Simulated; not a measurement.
# Simulated XPS, UPS and emission spectra of CBrF3

What would valence photoemission of CBrF3 look like, and what sets its shape?

Calculated with an electronic-structure code; DFT, PBE, plane-wave PAW, default files, scalar-relativistic, in the first sound run; inputs show where later runs differ.

## Step 1: The structure

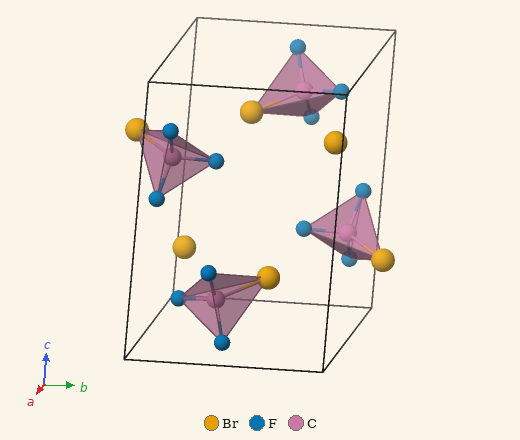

Start, viewed slightly off an axis; bromine orange, fluorine blue, carbon pink. Bonds to atoms that aren't drawn are left out. Some periodic images of atoms are drawn too.

## Step 2: The base run

The base run gives the projected DOS, from which the spectra are built. The DOS is taken on a denser mesh than the density.

input.yaml

```yaml
crystal:
  lattice:
    - [7.9616, 0.0, 0.0]
    - [0.0, 5.8533, 0.0]
    - [-3.0148630402, 0.0, 7.5675568613]
  atoms:
    - { symbol: Br, position: [0.6526, 0.6112, 0.2419] }
    - { symbol: Br, position: [0.3474, 0.1112, 0.2581] }
    - { symbol: Br, position: [0.3474, 0.3888, 0.7581] }
    - { symbol: Br, position: [0.6526, 0.8888, 0.7419] }
    - { symbol: F, position: [0.8255, 0.4452, 0.0408] }
    - { symbol: F, position: [0.1745, 0.9452, 0.4592] }
    - { symbol: F, position: [0.1745, 0.5548, 0.9592] }
    - { symbol: F, position: [0.8255, 0.0548, 0.5408] }
    - { symbol: F, position: [0.7244, 0.1859, 0.165] }
    - { symbol: F, position: [0.2756, 0.6859, 0.335] }
    - { symbol: F, position: [0.2756, 0.8141, 0.835] }
    - { symbol: F, position: [0.7244, 0.3141, 0.665] }
    - { symbol: F, position: [0.9601, 0.376, 0.3191] }
    - { symbol: F, position: [0.0399, 0.876, 0.1809] }
    - { symbol: F, position: [0.0399, 0.624, 0.6809] }
    - { symbol: F, position: [0.9601, 0.124, 0.8191] }
    - { symbol: C, position: [0.8023, 0.39, 0.1888] }
    - { symbol: C, position: [0.1977, 0.89, 0.3112] }
    - { symbol: C, position: [0.1977, 0.61, 0.8112] }
    - { symbol: C, position: [0.8023, 0.11, 0.6888] }
kpoints:
  mp_grid: { grid: [4, 4, 4] }
  band_path:
    path:
      - [0.0, 0.0, 0.0]
      - [0.0, 0.5, 0.0]
      - [0.0, 0.5, 0.5]
      - [0.0, 0.0, 0.5]
      - [0.0, 0.0, 0.0]
      - [-0.5, 0.0, 0.5]
      - [-0.5, 0.5, 0.5]
      - [0.0, 0.5, 0.0]
      - [-0.5, 0.5, 0.0]
      - [-0.5, 0.0, 0.0]
    npoints: 6
scf:
  occupations: { method: fermi_dirac, width: 0.02 }
  n_extra_bands: 40
hamiltonian:
  xc: pbe
  pseudopotentials: { kind: paw }
output:
  forces: true
  stress: true
  dos:
    projected:
      site_lists:
        Br1: [0, 1, 2, 3]
        F5: [4, 5, 6, 7]
        F9: [8, 9, 10, 11]
        F13: [12, 13, 14, 15]
        C17: [16, 17, 18, 19]
    de: 0.05
    e_range: [-30, 12]
    nscf_kmesh: { grid: [6, 6, 6] }
  fatbands: true
  write_density: true
  write_potential: true
  elf: true
  volumetric_format: npy
```

Command:

```console
> dft run input.yaml --threads 2 --pin off --max-ram 6144MiB --backend cpu --events-out ev --progress --plain --runs-dir out
```

Numbers of over 12 decimals in the logs are rounded to 6 here.

What it wrote:

```text
scf.n_extra_bands = 40 over 64 filled bands (N_el = 128.0): the run solves 104 bands
Engine: dft, aarch64-unknown-linux-gnu
Pseudopotentials: kind: paw
Pseudopotential: Br, paw, valence charge 7, recommended cutoff 420 eV (normal), Br.paw
Pseudopotential: F, paw, valence charge 7, recommended cutoff 420 eV (normal), F.paw
Pseudopotential: C, paw, valence charge 4, recommended cutoff 420 eV (normal), C.paw
Functional definition: PBE
  parameter kappa = 0.804
  parameter beta = 0.066725
  exchange = pbe_x(kappa = kappa, mu = beta*pi^2/3)
  correlation = pbe_c(beta = beta)
Crystal: 20 atoms, lattice volume = 352.661 Å³
Basis set: ecut = 420 eV, 6897 PW (Γ), exchange–correlation on 108×80×120 points (8 copies of the dense FFT grid, shifted against one another)
Bands: 104, of which v1, the nominal top of the filled ones, is band 64 counted from 1 (63 counted from 0)
Symmetry: 4 space group operations
Space group: P21/c (ITA 14), of the structure as read, at distance tolerance 7.1e-5 Å
k-points: 30 of 64
Non-local potential: Br, projectors of the file, l = 0: 2, l = 1: 2, l = 2: 2
Non-local potential: F, projectors of the file, l = 0: 2, l = 1: 2, l = 2: 1
Non-local potential: C, projectors of the file, l = 0: 2, l = 1: 2, l = 2: 1
PAW form: soft (Blöchl's): semilocal exchange-correlation on the pseudo side does not see the compensation charge
PAW one-centre angular grid: Br, 110 points (default); XC on 64 Gauss nodes
PAW one-centre angular grid: F, 110 points (default); XC on 64 Gauss nodes
PAW one-centre angular grid: C, 110 points (default); XC on 64 Gauss nodes
Initial density: superposition of atomic densities (neutral atoms: chi_scale 0, normalization atom), corrected by the library's trained network
Initial wavefunctions: pseudopotential atomic-orbital guess
Functional: x = pbe(κ = 0.804, μ = 0.219515), c = pbe(β = 0.066725)
SCF iter   1: F=—  HF=-21829.868686 eV  |F-HF|=—  |Δ(HF+E_count)|=         —  Δρ=3.02e-3  dr2=3.86e-2  ethr=1.77e-3  ⟨swp⟩=7.0  Hψ=15724  notcnv=0  defer=164
preconditioner: auto → Resta (q_TF=auto, 2.304 Å⁻¹)  ε∞=2.6  [insulator: Δε(μ)=5.237 eV  Ē_g=16.142 eV  σ=0.020 eV  W_gap=1.00  n_scr=66 (ndim 8)  ℏωp=20.2 eV  f_vac=0.190  D(μ)=0.00/eV (n_scr^D=0)  ε∞_Penn≈2.6]
SCF iter   2: F=—  HF=-21829.864918 eV  |F-HF|=—  |Δ(HF+E_count)|=   3.77e-3  Δρ=1.73e-3  dr2=9.15e-3  ethr=3.02e-5  ⟨swp⟩=2.1  Hψ=5266  notcnv=0  defer=1080
SCF iter   3: F=—  HF=-21829.864641 eV  |F-HF|=—  |Δ(HF+E_count)|=   2.77e-4  Δρ=4.73e-4  dr2=1.36e-3  ethr=7.15e-6  ⟨swp⟩=2.0  Hψ=3480  notcnv=0  defer=1080
SCF iter   4: F=—  HF=-21829.864472 eV  |F-HF|=—  |Δ(HF+E_count)|=   1.69e-4  Δρ=1.65e-4  dr2=9.63e-5  ethr=1.07e-6  ⟨swp⟩=2.0  Hψ=3480  notcnv=0  defer=1080
SCF iter   5: F=—  HF=-21829.864481 eV  |F-HF|=—  |Δ(HF+E_count)|=   9.00e-6  Δρ=9.84e-5  dr2=2.26e-5  ethr=7.52e-8  ⟨swp⟩=2.0  Hψ=3925  notcnv=0  defer=1080
SCF iter   6: F=—  HF=-21829.864482 eV  |F-HF|=—  |Δ(HF+E_count)|=   9.09e-7  Δρ=2.83e-5  dr2=2.23e-6  ethr=1.77e-8  ⟨swp⟩=2.0  Hψ=3762  notcnv=0  defer=1080
SCF iter   7: F=—  HF=-21829.864482 eV  |F-HF|=—  |Δ(HF+E_count)|=   3.20e-7  Δρ=5.41e-6  dr2=1.08e-7  ethr=1.74e-9  ⟨swp⟩=2.0  Hψ=3537  notcnv=0  defer=1080
SCF iter   8: F=-21829.864482 eV  HF=-21829.864482 eV  |F-HF|=5.06e-9  |Δ(HF+E_count)|=   1.31e-7  Δρ=1.22e-6  dr2=5.23e-9  ethr=7.81e-11  ⟨swp⟩=17.2  Hψ=26140  notcnv=0
SCF 1 converged in 8 iterations: F = -21829.864482 eV  dr2 = 5.23e-9
  greatest PAW one-centre occupation: 0.935 electrons in one spin orbital (limit 2), on the F atom at site 15 (counted from 0), in its partial waves of l = 0
NSCF: frozen V_eff on 55 k-points
NSCF: frozen V_eff on 80 k-points
SCF converged after 8 iterations
Free energy (F): -21829.864482 eV
Harris-Foulkes:  -21829.864482 eV  (|F-HF|=5.06e-9)
Internal energy: -21829.864482 eV  (E = F + TS)
E sigma→0 (E₀):  -21829.864482 eV
Fermi energy:    2.661794 eV
--- Per-component energies (eV) ---
  E_band       = -1159.805134
  E_kinetic    = 3360.348767
  E_local      = -12426.708964  (includes V_loc(G=0)·N_el)
  E_nonlocal   = 1266.505984
  E_hartree    = 4682.951684
  E_xc         = -2193.052517
  E_vxc        = -1860.842773  (∫ρ·V_xc dr)
  E_paw        = -11789.280143  (= ΣΔE_a)
  E_vpaw       = -865.037012  (= ΣTr[D̂ρ^β])
  E_aug_tail   = 0.024390  (compensation charges beyond the density's cutoff)
  E_ewald      = -4730.653684
  E_smearing   = -0.000000  (= −TS)
  E_closure    = 0.000000  (closes the sum)
  Σ components = -21829.864482   (vs F -21829.864482, Δ=0.00e0)
--- Forces (eV/Å), atoms counted from 1 ---
  atom   1  Br    -0.48787857     0.48730228     0.16149128
  atom   2  Br     0.48787857     0.48730228    -0.16149128
  atom   3  Br     0.48787857    -0.48730228    -0.16149128
  atom   4  Br    -0.48787857    -0.48730228     0.16149128
  atom   5  F      0.48548302     0.30684131    -0.55435952
  atom   6  F     -0.48548302     0.30684131     0.55435952
  atom   7  F     -0.48548302    -0.30684131     0.55435952
  atom   8  F      0.48548302    -0.30684131    -0.55435952
  atom   9  F     -0.42340301    -0.76501012    -0.06810206
  atom  10  F      0.42340301    -0.76501012     0.06810206
  atom  11  F      0.42340301     0.76501012     0.06810206
  atom  12  F     -0.42340301     0.76501012    -0.06810206
  atom  13  F      0.83620642     0.02679467     0.81863843
  atom  14  F     -0.83620642     0.02679467    -0.81863843
  atom  15  F     -0.83620642    -0.02679467    -0.81863843
  atom  16  F      0.83620642    -0.02679467     0.81863843
  atom  17  C     -0.41416190    -0.04500033    -0.35199187
  atom  18  C      0.41416190    -0.04500033     0.35199187
  atom  19  C      0.41416190     0.04500033     0.35199187
  atom  20  C     -0.41416190     0.04500033    -0.35199187
  max |Σ_I F_I| component: 1.25e-16 eV/Å
--- Stress (GPa, compression-positive) ---
        4.823814      -0.000000       0.320752
       -0.000000       4.296458       0.000000
        0.320752       0.000000       4.099857
  P = ⅓ Tr σ = 4.4067 GPa (44.067 kbar)
--- Band table (eV; the first three rows and the last of 30) ---
  k-point 0: bands = [... 60 lower, -0.1611, -0.0807, -0.0170, -0.0125, 5.2338, 5.5460, 5.7646, 5.8924, ... 36 higher]
  k-point 1: bands = [... 60 lower, -0.1260, -0.1052, -0.0799, 0.0165, 5.2662, 5.4844, 5.8216, 5.8973, ... 36 higher]
  k-point 2: bands = [... 60 lower, -0.1313, -0.1313, -0.0220, -0.0220, 5.3611, 5.3611, 5.8875, 5.8875, ... 36 higher]
  k-point 29: bands = [... 60 lower, -0.2229, -0.2229, -0.0677, -0.0677, 5.5288, 5.5288, 5.7175, 5.7175, ... 36 higher]
```

Run time: 3.6 min. Hardware: 2 threads of Arm Neoverse V1, shared host; peak memory 1.9 GiB; 7.2 min of CPU time.

The column dr2 measures how far the density is from self-consistency, as an energy; F and HF (Harris–Foulkes) agree once it is small.

Numbers from this step:

| Item | Value |
| --- | --- |
| free energy | -21829.8645 eV |
| Fermi energy | 2.662 eV |
| symmetry operations | 4 |
| pressure | 4.407 GPa |
| gap on the k-mesh | 5.190 eV |
| zero of energy | valence-band maximum |
| share of occupied states in no projected shell | 0.0068 of the occupied states in the window |
| gap on the path | 5.181 eV |
| least direct gap on the path | 5.232 eV |
| valence top on path | 0.0094 eV |

The electronic bands at the labelled points (eV, zero at the valence-band maximum; v1 is the highest filled band, c1 the lowest empty one):

```csv
point,v4,v3,v2,v1,c1,c2,c3,c4
Γ,-0.20,-0.12,-0.06,-0.06,5.19,5.50,5.72,5.85
Z,-0.32,-0.32,-0.03,-0.03,5.58,5.58,5.78,5.78
D,-0.31,-0.31,-0.15,-0.15,5.58,5.58,5.72,5.72
B,-0.17,-0.17,-0.07,-0.07,5.32,5.32,5.84,5.84
Γ,-0.20,-0.12,-0.06,-0.06,5.19,5.50,5.72,5.85
A,-0.16,-0.16,-0.07,-0.07,5.41,5.41,5.88,5.88
E,-0.27,-0.27,-0.11,-0.11,5.49,5.49,5.67,5.67
Z,-0.32,-0.32,-0.03,-0.03,5.58,5.58,5.78,5.78
C2,-0.32,-0.32,-0.01,-0.01,5.52,5.52,5.69,5.69
Y2,-0.26,-0.12,-0.10,-0.08,5.29,5.58,5.83,5.86
```

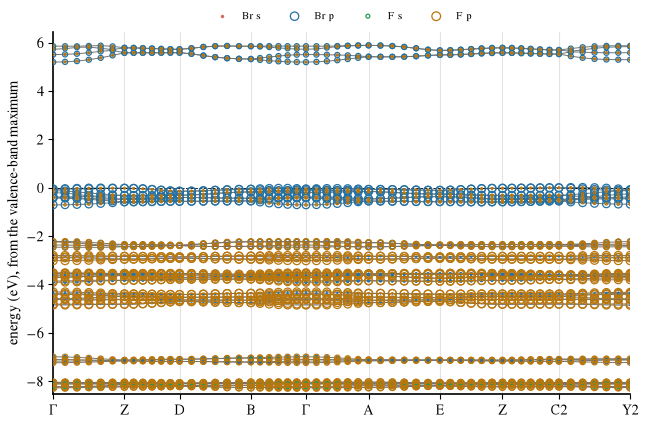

Electronic bands along the path; dots are coloured as in the legend, and their area grows with the weight.

The DOS has structure finer than the step of the table below, so its rows give means over 2.5 eV, whole bins alone (the curve runs from -27.4 to 13.7 eV). Peaks (eV: height): total -26.76: 63.2, -14.06: 66.1, -8.06: 75.6, -3.56: 64.2; F 2p -8.06: 53.1, -4.66: 38.6, -3.56: 61.7, -2.86: 43.5; Br 4p -2.36: 13.8, -0.46: 30.8, -0.06: 31.4, 5.84: 9.33; C 2p -14.06: 10.2, -8.06: 13.1, -7.16: 9.94, 9.44: 9.09; F 2s -26.76: 42.7, -24.46: 35.6, -24.26: 35.2, -10.36: 11.2.

Table of DOS by E, zero at the valence-band maximum; means over each step; values in states/eV/cell:

```csv
E (eV),total,F 2p,Br 4p,C 2p,F 2s,Br 4s,C 2s
-25.0,6.40,0.110,0.00130,1.05,5.21,0,0.00121
-22.5,0,0,0,0,0,0,0
-20.0,0,0,0,0,0,0,0
-17.5,0,0,0,0,0,0,0
-15.0,3.20,0.137,0.0467,0.495,0.107,2.16,0.239
-12.5,0,0,0,0,0,0,0
-10.0,3.20,1.74,0.0420,0.0473,0.650,0.315,0.356
-7.5,9.60,5.98,0.485,1.78,0.649,0.481,0.0611
-5.0,7.95,7.74,0.127,0.0188,0.00516,0.00293,0.00260
-2.5,11.3,9.45,1.44,0.166,0.00583,0.0416,0.0731
0.0,6.40,0.391,5.91,0.0583,0.0113,0.00654,0.00444
2.5,0,0,0,0,0,0,0
5.0,3.20,0.239,1.25,0.619,0.00422,0.152,0.538
7.5,2.54,0.244,0.0349,0.715,0.100,0.00334,0.109
10.0,10.8,1.31,0.150,2.97,0.401,0.0115,0.417
```

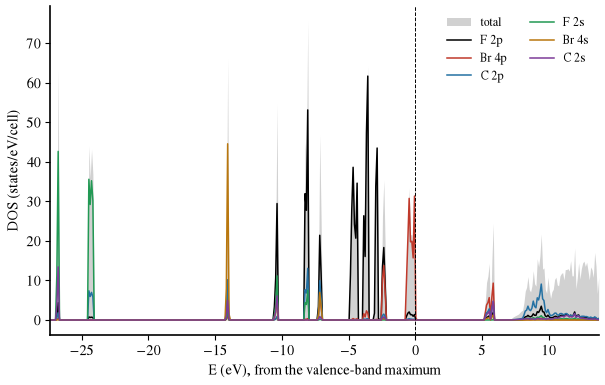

DOS against E.

Sums over each group's atoms; a table of it gives point samples, which can step over narrow peaks. DOS of the group against E, zero at the valence-band maximum; 7 of 10 lines; values in states/eV:

```csv
E (eV),F9: F 2p,F5: F 2p,F13: F 2p,Br1: Br 4p,C17: C 2p,Br1: Br 4s,C17: C 2s
-10,0,0,0,0,0,0,0
-5,0.997,0.781,1.22,0.0107,0.00652,3.5e-4,4.1e-4
0,0.197,0.129,0.233,11.3,0.0834,0.00517,0.00362
5,0,0,0,1.1e-4,4.7e-5,0,3.6e-5
10,0.311,0.279,0.243,0.100,1.77,0.00762,0.275
```

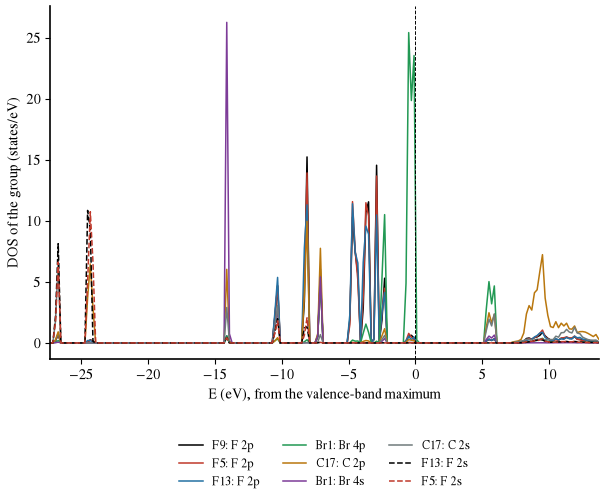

DOS of the group against E.

This run's widths, added to any smearing of the DOS itself: Gaussian 0.15 eV, Lorentzian 0.2 eV plus 0.03 an eV of depth. Table of intensity by binding energy, zero at the valence-band maximum; values in % of the maximum within 13 eV:

```csv
binding energy (eV),21.2 eV,100 eV,600 eV,1486.7 eV,9251.7 eV
0.0,59.2,6.64,59.2,59.5,59.5
2.5,51.5,36.6,47.3,30.4,26.6
5.0,23.1,27.5,20.1,6.30,2.18
7.5,20.1,17.3,20.9,12.6,18.0
10.0,8.14,11.5,19.4,11.8,14.5
12.5,-,1.17,3.02,2.65,6.09
15.0,-,1.18,5.07,5.32,14.3
17.5,-,0.366,1.22,0.945,1.56
20.0,-,0.483,1.87,1.28,1.26
22.5,-,1.89,8.31,5.50,4.34
25.0,-,9.49,42.4,28.0,21.4
```

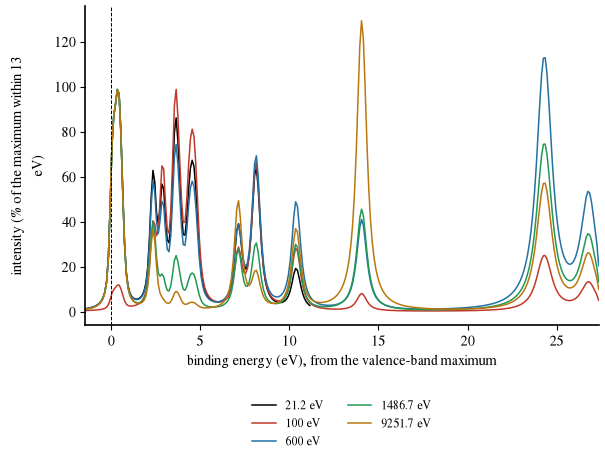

Intensity against binding energy.

Maxima picked by a test of local sharpness, so broad peaks and shoulders can be missing; peaks within 0.45 eV of a curve's cut are left out. Valence peaks, by row, the first 40 of 51 rows:

```csv
photon energy (eV),binding energy (eV),height (% of the maximum within 13 eV),main shell,its share (%)
21.2,10.38,19.49,F 2p,87.28
21.2,8.13,64.72,F 2p,74.03
21.2,7.13,39.45,F 2p,50.45
21.2,4.58,67.5,F 2p,97.71
21.2,3.63,87.08,F 2p,92.8
21.2,2.88,58.24,F 2p,93.02
21.2,2.38,63.81,F 2p,48.75
21.2,0.3802,100,Br 4p,94.15
100,26.78,13.4,F 2s,73.77
100,24.33,25.15,F 2s,91.19
100,14.08,8.15,Br 4s,45.18
100,10.38,28.6,F 2p,73.21
100,8.13,67.28,F 2p,87.62
100,7.13,28.89,F 2p,84.77
100,4.58,81.39,F 2p,99.69
100,3.63,100,F 2p,99.41
100,2.88,67.06,F 2p,99.39
100,2.38,41.28,F 2p,92.71
100,0.4302,12.09,F 2p,50.95
600,26.78,53.75,F 2s,90.25
600,24.33,113.8,F 2s,98.88
600,14.08,41.16,Br 4s,80.13
600,10.38,49.56,F 2s,49.84
600,8.13,70.15,F 2p,58.24
600,7.13,39.22,F 2p,43.28
600,4.58,58.19,F 2p,96.64
600,3.63,75.11,F 2p,91.73
600,2.88,50.41,F 2p,91.63
600,2.38,59.13,Br 4p,50.39
600,0.3802,100,Br 4p,94.86
1487,26.78,34.85,F 2s,92.41
1487,24.33,75.11,F 2s,99.43
1487,14.08,45.77,Br 4s,89.57
1487,10.38,30.39,F 2s,53.97
1487,8.13,30.97,F 2s,56.93
1487,7.13,28,Br 4s,45.59
1487,4.58,17.29,F 2p,89.24
1487,3.63,25.15,F 2p,75.16
1487,2.88,16.9,F 2p,74.96
1487,2.38,40.39,Br 4p,76.31
```

The intensity has structure finer than the step of the table below, so its rows give means over 2 eV, whole bins alone (the curve runs from -27.4 to 1.44 eV). Peaks (eV: height): Br K-beta valence -0.4: 100.0; Br K-beta valence, E along x -0.5: 79.6; Br K-beta valence, E along y -0.4: 85.7; Br K-beta valence, E along z -0.4: 135; Br L3-N1 -14.1: 99.9, -7.2: 27.1.

Shapes are the site's partial DOS without matrix elements, which overweights lines from ligand s bands. Intensity against emission energy less the core level's binding energy, zero at the valence-band maximum; means over each step; 7 of 13 lines; values in % of the unpolarised maximum:

```csv
emission energy less the core level's binding energy (eV),Br K-beta valence,"Br K-beta valence, E along x","Br K-beta valence, E along y","Br K-beta valence, E along z",Br L3-N1,F K,"F K, E along x"
-26,0.565,0.651,0.630,0.414,0.622,0.818,0.687
-24,0.518,0.543,0.542,0.470,0.700,0.560,0.473
-22,0.566,0.578,0.578,0.542,1.04,0.133,0.119
-20,0.688,0.705,0.704,0.655,1.82,0.117,0.111
-18,0.901,0.944,0.939,0.820,4.07,0.153,0.147
-16,1.34,1.48,1.46,1.08,17.0,0.268,0.268
-14,2.10,2.43,2.39,1.48,71.4,1.03,1.15
-12,2.72,3.11,3.00,2.04,18.4,1.60,1.39
-10,4.56,5.37,5.13,3.17,15.2,10.2,8.49
-8,9.52,11.8,11.2,5.50,15.4,28.8,27.3
-6,13.0,15.0,14.4,9.61,10.6,9.98,10.2
-4,24.7,26.4,25.7,21.9,2.51,68.3,71.4
-2,58.1,56.2,56.8,61.2,2.44,23.2,24.4
0,83.8,66.5,71.6,113,0.992,3.10,3.85
```

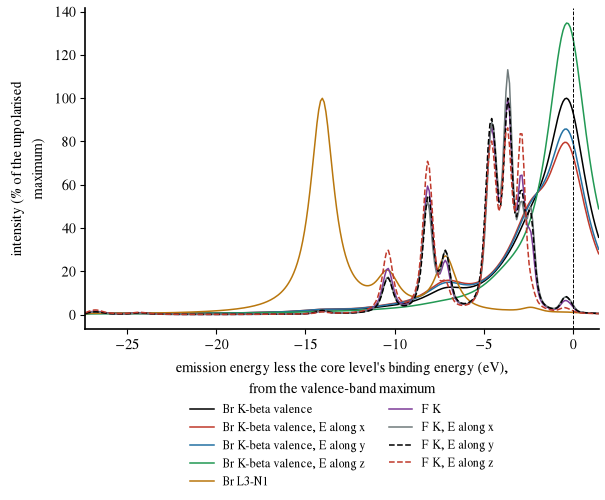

Intensity, plotted against emission energy less the core level's binding energy.

Window up to 13.7 eV. Shell moments, by row:

```csv
element,shell,occupied states an atom,centre of occupied part (eV),rms width of occupied part (eV),centre up to the window's top (eV),rms width up to the window's top (eV)
Br,4s,1.883,-12.4,3.005,-11.35,5.239
Br,4p,5.047,-1.388,2.507,-0.1925,3.677
C,2s,0.8867,-18.3,8.552,-3.485,15.07
C,2p,2.319,-13.41,7.882,-0.04172,12.45
F,2s,1.833,-22.51,5.872,-20.11,10.25
F,2p,5.369,-5.434,3.41,-3.997,5.58
```

(Part 1 of 4 ends here.)

[Logs are printed without paths, hosts, clocks, repeated set-up lines and the standing remarks that a program may print on its own settings, such as how far it seeks lower states.]

[Hosts, paths, dates, database ids (printed as entryN), source tags and the programs' standing remarks are cut or masked in the printed files.]

[Maps of the electrostatic potential energy from the program leave out the sawtooth potential of an applied field or a dipole correction, so their vacuum need not be flat; work functions include it.]

[Peak lists hold at most the 14 tallest peaks of each spectrum; further lines can be left out.]
